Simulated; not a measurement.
# Levels of theory for the phonons of InP (F-43m), part 3 of 3

Wanted: the same phonon run on InP (F-43m) at several levels of theory.

DFT LDA, scalar-relativistic, plane waves, PAW; PAW set soft_1 (the session's first sound run).

So far, highest optical mode at the zone centre (no LO-TO term) (cm⁻¹): step 4 (a first phonon run, LDA, PAW; PAW set soft_1) 304; step 6 (k-mesh 20×20×20, LDA, PAW; PAW set soft_1) 304; step 8 (PBE, PAW; PAW set soft_1, cell volume +7.0 %, k-mesh 20×20×20) 284; step 10 (PBE+D3(BJ), PAW; PAW set soft_1, cell volume +3.5 %, k-mesh …) 297.

The database entry behind the starting cell differs from later determinations by our own check (0.1 to 0.3 % short, probably kX units), so it need not match the best structure at ambient conditions.

In doubt: the program warns that the response may not be converged on this k-mesh (steps 6, 8, 10), which bears on the force constants and all frequencies.

### Step 11. Relaxation at the next level, cutoff 500 eV, k-mesh 20×20×20

The meta-GGA r2SCAN uses the kinetic energy density and often gives cells nearer experiment than a GGA. The cell is relaxed at this level first, starting from the base cell; the level goes from LDA, PAW; PAW set soft_1 to r2SCAN, PAW; PAW set soft_1, with a cutoff of 500 eV.

This step: DFT r2SCAN, scalar-relativistic, plane waves, PAW; PAW set soft_1.

File input.yaml:

```yaml
crystal:
  lattice:
    - [0.0, 2.9134907638, 2.9134907638]
    - [2.9134907638, 0.0, 2.9134907638]
    - [2.9134907638, 2.9134907638, 0.0]
  atoms:
    - { symbol: In, position: [0.0, 0.0, 0.0] }
    - { symbol: P, position: [0.25, 0.25, 0.25] }
kpoints:
  mp_grid: { grid: [20, 20, 20] }
hamiltonian:
  xc: r2scan
  pseudopotentials: { kind: paw, paw: { folder: soft_1 } }
scf:
  occupations: { method: fixed }
output:
  forces: true
  stress: true
  eigenvalues: true
relax:
  adjacent_minimum: "off"
  f_tol: 0.001
  max_steps: 60
  cell: { stress_tol: 0.01 }
```

Started as:

```console
$ dft run input.yaml --threads 4 --pin off --max-ram 16384MiB --backend cpu --events-out ev --progress --plain --runs-dir out
```

Numbers of over 12 decimals in the logs are rounded to 6 here.

The log of the run:

```text
[...]
Crystal: 2 atoms, lattice volume = 49.462 Å³
Basis set: ecut = 500 eV, 1243 PW (Γ), exchange–correlation on 128×128×128 points (64 copies of the dense FFT grid, shifted against one another)
Bands: 13, of which v1, the nominal top of the filled ones, is band 9 counted from 1 (8 counted from 0)
Symmetry: 24 space group operations
[...]
k-point 255: bands = [... 5 lower, -2.8371, 0.9387, 3.5918, 3.6568, 11.1221, 11.2361, 12.5241, 13.1259]
--- Relaxed structure (4 steps of the walk, 4 accepted, 1 SCFs on fresh bases) ---
[...]
cell:  # Å, volume = 51.5438 Å³
    - [0, 2.953808, 2.953808]
    - [2.953808, 0, 2.953808]
    - [2.953808, 2.953808, 0]
  atoms:
    - { symbol: In, position: [0, 0, 0] }
    - { symbol: P, position: [0.25, 0.25, 0.25] }
[key lines of the parts left out:]
SCF converged after 7 iterations
Free energy (F): -6371.802140 eV
Fermi energy:    6.551743 eV
P = ⅓ Tr σ = 0.0018 GPa (0.018 kbar)
```

Wall time 54 s (4 threads of Arm Neoverse V2, shared host); peak memory 0.74 GiB; 3.6 min of CPU time.

Relaxation path:

```tsv
step	energy less that of the first step (eV)	largest force component (eV/Å)	pressure (GPa)	volume (Å³)
1	0.0000	0.0000	3.09	49.46
2	-0.0186	0.0000	-0.49	51.92
3	-0.0192	0.0000	-0.04	51.57
4	-0.0192	0.0000	0.00	51.54
5*	-0.0193	0.0000	0.00	51.54
```

Relaxation steps marked * repeat the geometry before them on a plane-wave basis chosen anew for their cell, so energy and pressure can jump there.

The run keeps the 24 symmetry operations that it works with, so distortions that break them were not tested.

```tsv
conventional cell, symmetrised	before	after	change
a (Å)	5.827	5.908	+1.4 %
b (Å)	5.827	5.908	+1.4 %
c (Å)	5.827	5.908	+1.4 %
volume (Å³/atom)	24.73	25.77	+4.2 %
```

The relaxed structure:

```xyz
2
Lattice="0.0000 2.9538 2.9538 2.9538 0.0000 2.9538 2.9538 2.9538 0.0000" Properties=species:S:1:pos:R:3 pbc="T T T"
In    0.0000    0.0000    0.0000
P     1.4769    1.4769    1.4769
```

The volume is 25.77 Å³/atom, +4.2 % against the base level.

The cell grew by 4.2 % in volume.

### Step 12. Phonons at this level, cutoff 500 eV, k-mesh 20×20×20

Phonons at this level's own cell.

input.yaml, the sections that differ from step 11:

```yaml
crystal:
  lattice:
    - [0.0, 2.9538079432, 2.9538079432]
    - [2.9538079432, 0.0, 2.9538079432]
    - [2.9538079432, 2.9538079432, 0.0]
  atoms:
    - { symbol: In, position: [0.0, 0.0, 0.0] }
    - { symbol: P, position: [0.25, 0.25, 0.25] }
output:
  eigenvalues: true
phonons:
  method: dfpt
  dielectric: true
  rigid_motions: translations
# kpoints, hamiltonian, scf: as in step 11
# relax: removed
```

The log of the run:

```text
[...]
Crystal: 2 atoms, lattice volume = 51.544 Å³
Basis set: ecut = 500 eV, 1363 PW (Γ), exchange–correlation on 160×160×160 points (125 copies of the dense FFT grid, shifted against one another)
Bands: 13, of which v1, the nominal top of the filled ones, is band 9 counted from 1 (8 counted from 0)
Symmetry: 24 space group operations
k-points: 1166 of 8000 (irreducible under 4 space group operations, time reversal used)
[...]
optical modes at Γ + LO–TO along q̂ = [1.0000, 0.0000, 0.0000]:
      ω (cm⁻¹)  modes    IR ((D/Å)²/amu)
[...]
optical modes at Γ + LO–TO along q̂ = [0.0000, 1.0000, 0.0000]:
      ω (cm⁻¹)  modes    IR ((D/Å)²/amu)
        295.88      2            12.5852
        338.05      1             6.2926
  optical modes at Γ + LO–TO along q̂ = [0.0000, 0.0000, 1.0000]:
      ω (cm⁻¹)  modes    IR ((D/Å)²/amu)
        295.88      2            12.5852
        338.05      1             6.2926
[key lines of the parts left out:]
SCF converged after 8 iterations
Free energy (F): -6371.802140 eV
Fermi energy:    6.551745 eV
```

Elapsed: 6.3 min, on 4 threads; peak memory 4.1 GiB.

The highest optical mode at the zone centre (no LO-TO term) is 295.9 cm⁻¹, -7.7 cm⁻¹ against the base run, at a volume +4.2 % from the base.

### Step 13. Relaxation at the next level, cutoff 420 eV, k-mesh 10×10×10

A screened hybrid mixes in a quarter of short-range exact exchange, which tends to open gaps and stiffen bonds; exact exchange is dear, so it runs on a coarser k mesh. The cell is relaxed at this level first, starting from the base cell; the level goes from LDA, PAW; PAW set soft_1 to HSE06, PAW; PAW set soft_1, with a 10×10×10 k mesh.

This step: DFT HSE06, scalar-relativistic, plane waves, PAW; PAW set soft_1.

File input.yaml:

```yaml
crystal:
  lattice:
    - [0.0, 2.9134907638, 2.9134907638]
    - [2.9134907638, 0.0, 2.9134907638]
    - [2.9134907638, 2.9134907638, 0.0]
  atoms:
    - { symbol: In, position: [0.0, 0.0, 0.0] }
    - { symbol: P, position: [0.25, 0.25, 0.25] }
kpoints:
  mp_grid: { grid: [10, 10, 10] }
hamiltonian:
  xc: hse06
  pseudopotentials: { kind: paw, paw: { folder: soft_1 } }
scf:
  occupations: { method: fixed }
output:
  forces: true
  stress: true
  eigenvalues: true
relax:
  adjacent_minimum: "off"
  f_tol: 0.001
  max_steps: 60
  cell: { stress_tol: 0.01 }
```

The log of the run:

```text
[...]
davidson cushion auto → on  (no smearing: the cushion is to keep the highest requested band from converging to the state above it; pin scf.eigensolver.cushion to override)
Crystal: 2 atoms, lattice volume = 49.462 Å³
Basis set: ecut = 420 eV, 941 PW (Γ), exchange–correlation on 60×60×60 points (8 copies of the dense FFT grid, shifted against one another)
[...]
k-point 2: bands = [... 5 lower, -5.7725, 3.5284, 5.9271, 5.9271, 8.8856, 11.8515, 11.8515, 11.9492]
  k-point 46: bands = [... 5 lower, -3.6861, 0.3662, 3.2718, 3.3453, 10.8634, 11.2529, 13.3952, 13.8158]
--- Relaxed structure (4 steps of the walk, 4 accepted, 1 SCFs on fresh bases) ---
[...]
cell:  # Å, volume = 51.4006 Å³
    - [0, 2.951070, 2.951070]
    - [2.951070, 0, 2.951070]
    - [2.951070, 2.951070, 0]
  atoms:
    - { symbol: In, position: [0, 0, 0] }
    - { symbol: P, position: [0.25, 0.25, 0.25] }
[key lines of the parts left out:]
Free energy (F): -6358.582401 eV
Fermi energy:    6.350890 eV
P = ⅓ Tr σ = 0.0024 GPa (0.024 kbar)
```

The job ended after 2.8 min (4 threads; peak memory 5.7 GiB; 11 min of CPU time).

Step by step:

```tsv
step	energy less that of the first step (eV)	largest force component (eV/Å)	pressure (GPa)	volume (Å³)
1	0.0000	0.0000	2.91	49.46
2	-0.0161	0.0000	-0.50	51.78
3	-0.0168	0.0000	-0.03	51.43
4	-0.0168	0.0000	0.00	51.40
5*	-0.0170	0.0000	0.00	51.40
```

Relaxation steps marked * repeat the geometry before them on a plane-wave basis chosen anew for their cell, so energy and pressure can jump there.

The run keeps the 24 symmetry operations that it works with, so distortions that break them were not tested.

```tsv
conventional cell, symmetrised	before	after	change
a (Å)	5.827	5.902	+1.3 %
b (Å)	5.827	5.902	+1.3 %
c (Å)	5.827	5.902	+1.3 %
volume (Å³/atom)	24.73	25.70	+3.9 %
```

The relaxed structure:

```
In P
1.0
     0.00000    2.95107    2.95107
     2.95107    0.00000    2.95107
     2.95107    2.95107    0.00000
In P
1 1
Direct
  0.00000 0.00000 0.00000
  0.25000 0.25000 0.25000
```

The volume is 25.70 Å³/atom, +3.9 % against the base level.

The cell grew by 3.9 % in volume.

### Step 14. Phonons at this level, cutoff 420 eV, k-mesh 10×10×10

Phonons at this level's own cell. They come from finite displacements.

input.yaml, the sections that differ from step 13:

```yaml
crystal:
  lattice:
    - [0.0, 2.9510695969, 2.9510695969]
    - [2.9510695969, 0.0, 2.9510695969]
    - [2.9510695969, 2.9510695969, 0.0]
  atoms:
    - { symbol: In, position: [0.0, 0.0, 0.0] }
    - { symbol: P, position: [0.25, 0.25, 0.25] }
output:
  eigenvalues: true
phonons:
  method: fd
  supercell: [1, 1, 1]
# kpoints, hamiltonian, scf: as in step 13
# relax: removed
```

The log of the run:

```text
[...]
Crystal: 2 atoms, lattice volume = 51.401 Å³
Basis set: ecut = 420 eV, 965 PW (Γ), exchange–correlation on 90×90×90 points (27 copies of the dense FFT grid, shifted against one another)
Bands: 13, of which v1, the nominal top of the filled ones, is band 9 counted from 1 (8 counted from 0)
Symmetry: 24 space group operations
k-points: 47 of 1000 (time reversal used)
[...]
density of states and harmonic sums: on the 18×18×18 q-mesh, interpolated from the force constants of a 1×1×1 supercell (no non-analytic term)
  largest difference from the sums on the solved wave vectors: F 4.94e-1 eV, S 7.53e-4 and C_V 2.58e-4 eV/K
  zero-point energy: 0.072738 eV/cell   skipped modes (ω ≤ 0): 3   left out of the sums: 8.57e-5 of the cell's modes: C_V's classical limit lies that fraction below 3 k_B per atom; for a crystal, a wire or a layer, F and S can be off by more, and a phonons.interpolated_qmesh denser along its periods is the remedy for the sampling
[key lines of the parts left out:]
Free energy (F): -6358.582399 eV
Fermi energy:    6.350885 eV
```

Elapsed: 2.3 min, on 4 threads; peak memory 6.2 GiB; 8.9 min of CPU time.

The highest optical mode at the zone centre (no LO-TO term) is 300.3 cm⁻¹, -3.3 cm⁻¹ against the base run, at a volume +3.9 % from the base.

### Step 15. Side by side

Times are for 4 threads of Arm Neoverse V2, shared host. The runs compared:

```tsv
no.	level	highest optical mode at the zone centre (no LO-TO term) (cm⁻¹)	volume per atom (Å³)	time	memory (GiB)
1	LDA, PAW; PAW set soft_1	303.6	24.73	11 min	4.4
2	PBE, PAW; PAW set soft_1	284.1	26.46	2.5 min	3.0
3	PBE+D3(BJ), PAW; PAW set soft_1	296.6	25.60	2.4 min	3.1
4	r2SCAN, PAW; PAW set soft_1	295.9	25.77	6.3 min	4.1
5	HSE06, PAW; PAW set soft_1	300.3	25.70	2.3 min	6.2
```

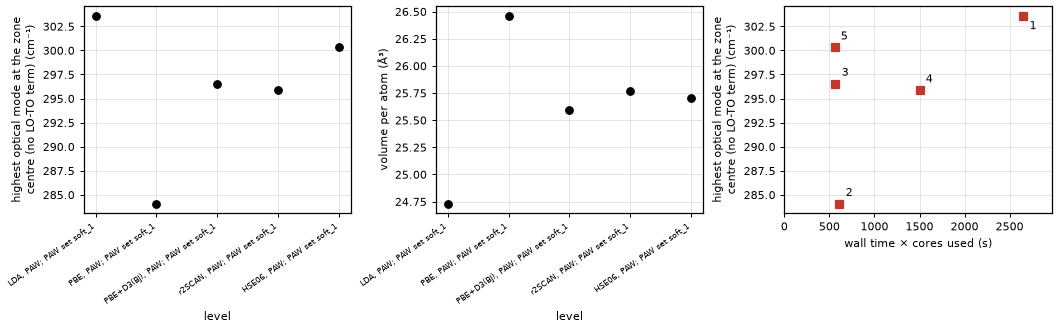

The series as plots; the last panel sets the first result against cost, with the runs numbered as in the table.

### Step 16. The ladder

All rungs together, with their cost.

Cost is the CPU time of the rung's last relaxation and its phonon run, which differ in method or in what they compute, so the costs are not like for like. Ladder, by row:

```tsv
level	volume (Å³/atom)	gap on mesh (eV)	highest optical mode at Γ (cm⁻¹)	lowest solved mode, acoustic zeros apart (cm⁻¹)	highest frequency (cm⁻¹)	zero-point energy (eV/cell)	mean ε∞	core-minutes
LDA, PAW; PAW set soft_1	24.73	0.575	303.6	303.6	–	–	11.64	44.2
PBE, PAW; PAW set soft_1	26.46	0.44	284.1	284.1	–	–	11.88	11.3
PBE+D3(BJ), PAW; PAW set soft_1	25.6	0.622	296.6	296.6	–	–	11.19	10.6
r2SCAN, PAW; PAW set soft_1	25.77	1.022	295.9	295.9	–	–	9.74	28
HSE06, PAW; PAW set soft_1	25.7	1.362	300.3	300.3	–	–	–	19.4
```

### Step 17. Summary of results

| Quantity | Value |
| --- | --- |
| highest optical mode at the zone centre (no LO-TO term), LDA, PAW; PAW set soft_1 | 304 cm⁻¹ |
| highest optical mode at the zone centre (no LO-TO term), PBE, PAW; PAW set soft_1 | 284 cm⁻¹ |
| highest optical mode at the zone centre (no LO-TO term), PBE+D3(BJ), PAW; PAW set soft_1 | 297 cm⁻¹ |
| highest optical mode at the zone centre (no LO-TO term), r2SCAN, PAW; PAW set soft_1 | 296 cm⁻¹ |
| highest optical mode at the zone centre (no LO-TO term), HSE06, PAW; PAW set soft_1 | 300 cm⁻¹ |

Across the rungs the highest optical mode at the zone centre (no LO-TO term) spans 284 cm⁻¹ (PBE, PAW; PAW set soft_1) to 304 cm⁻¹ (LDA, PAW; PAW set soft_1), a spread of 6.4 % of the base value, while the cell spans 24.73 (LDA, PAW; PAW set soft_1) to 26.46 Å³/atom (PBE, PAW; PAW set soft_1). The phonon runs cost from 8.9 min (HSE06, PAW; PAW set soft_1) to 44 min (LDA, PAW; PAW set soft_1) of CPU time. The rungs differ in method, mesh or in what they compute (field response, Raman tensors), so these times are not like for like. Each level has its own relaxed cell, and hybrids run on coarser k meshes. With the field response the log warns that the k mesh is coarse for the force constants too, so the frequencies may not be converged. The PAW files were made for PBE and serve the other functionals too. In the phonons the program treats the change of the C6 weights of the dispersion term with coordination only in part. These are harmonic frequencies at zero temperature: anharmonic shifts, linewidths and thermal expansion are left out.

Computed beside measured:

| quantity | measured | r2SCAN, PAW; PAW set soft_1 | HSE06, PAW; PAW set soft_1 |
| --- | --- | --- | --- |
| Raman mode, TO (cm⁻¹) | 306.9 | 296 (-3.6 %) | 300 (-2.1 %) |

Measured values from pmc:9331096 (2022).

Verdict: For the Raman mode, of the levels listed nearest comes HSE06, PAW; PAW set soft_1 (-2.1 %) and farthest r2SCAN, PAW; PAW set soft_1 (-3.6 %). Zero-point motion and thermal expansion are not in the computed Raman mode.

[Logs are printed without paths, hosts, clocks, repeated set-up lines and the standing remarks that a program may print on its own settings, such as how far it seeks lower states.]

[Hosts, paths, dates, database ids (printed as entryN), source tags and the programs' standing remarks are cut or masked in the printed files.]
